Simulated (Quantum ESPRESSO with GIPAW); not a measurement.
# Chemical-shift anisotropy of ³¹P in ZnP₂O₆

ZnP₂O₆, monoclinic, space group C2/c (No. 15). Shieldings were computed by the GIPAW method with PBEsol in Quantum ESPRESSO, after the atoms had been relaxed in the given cell. A straight line, fitted to 9 measured shifts of other solids with a scatter of 1.1 ppm, turns shielding into shift; the zero is 85 % H₃PO₄ in water. The plot shows what the P site would give in a powder that doesn't spin, from the shielding tensor alone; couplings to other nuclei are left out, and 2.8 ppm of broadening is added. The tensor is scaled by the slope of the line, as the shift is.

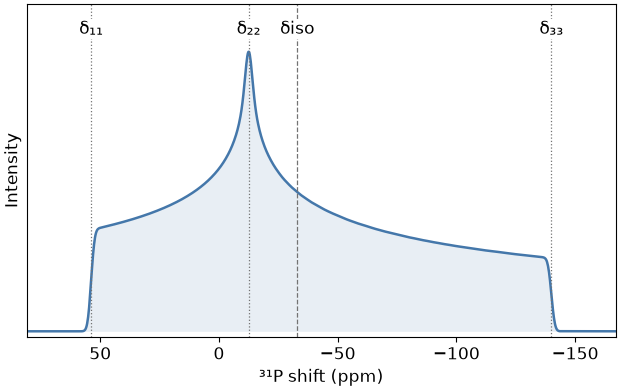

Each P atom has four O at 1.49 to 1.61 Å, two of them bridging. The pattern begins at δ₁₁ = 53.8 ppm, peaks at δ₂₂ = −12.5 ppm and ends at δ₃₃ = −140.0 ppm: the shifts with the field along each of the tensor's own axes. The span is 193.8 ppm. Fast spinning at the magic angle would gather all this into one line at the mean, −32.9 ppm.

Wall times in the study that this comes from, which may hold more runs than are used here (PBEsol, ZnP2O6, 18 atoms, k-mesh 3×3×4, cutoff 55 Ry), all on 8 MPI ranks of Arm Neoverse V2, shared host:

| program | run | wall time |
| --- | --- | --- |
| Quantum ESPRESSO's pw.x | SCF | 2.1 min |
| Quantum ESPRESSO's gipaw.x | NMR shieldings | 16 min |

Each time is that of one step. Some steps read the files of earlier runs, which need not all be listed here.

[This study's Quantum ESPRESSO runs used a patched development version (8.0dev).]
